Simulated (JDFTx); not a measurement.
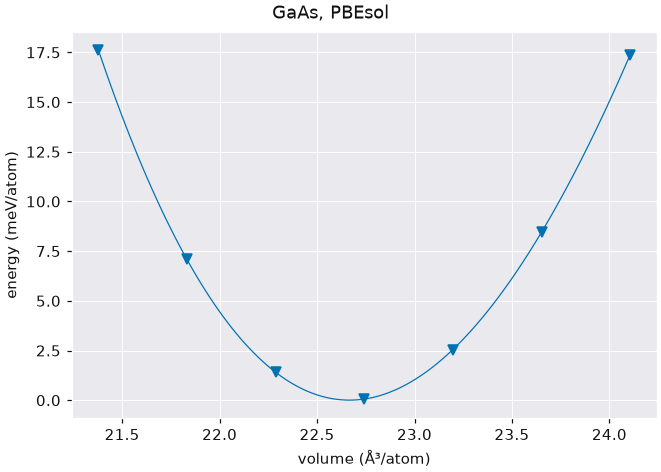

The figure shows the energy against volume for GaAs, space group P6_3mc (No. 186).

Cell as given: a = 3.994 Å, b = 3.994 Å, c = 6.586 Å, α = 90.00°, β = 90.00°, γ = 120.00°; 4 atoms.

How it was computed, with JDFTx 1.7.0 (patched build): plane-wave DFT, no spin polarisation; energies at scaled volumes of the given cell, shape and fractions fixed, counted from the fit's minimum, third-order Birch-Murnaghan fit. Level: PBEsol.

| setting | value |
| --- | --- |
| k mesh | 8×8×4 |
| occupations | Fermi–Dirac |
| smearing width | 0.05 eV |
| potentials | PseudoDojo SR PBEsol 0.4.1 standard |
| wave cutoff | 1143 eV |
| density cutoff | 9143 eV |

Give the fitted equation-of-state parameters.

Answer. A third-order Birch–Murnaghan fit gives V0 = 22.67 Å³/atom, B0 = 68.7 GPa and B′ = 4.9.

Note: shape and atomic fractions are frozen while scaling, which makes layered, chain and framework solids too stiff.

The computed values:

```tsv
volume (Å³/atom)	energy (meV/atom)
21.38	17.63
21.83	7.09
22.29	1.40
22.74	0.05
23.20	2.55
23.65	8.47
24.11	17.38
```
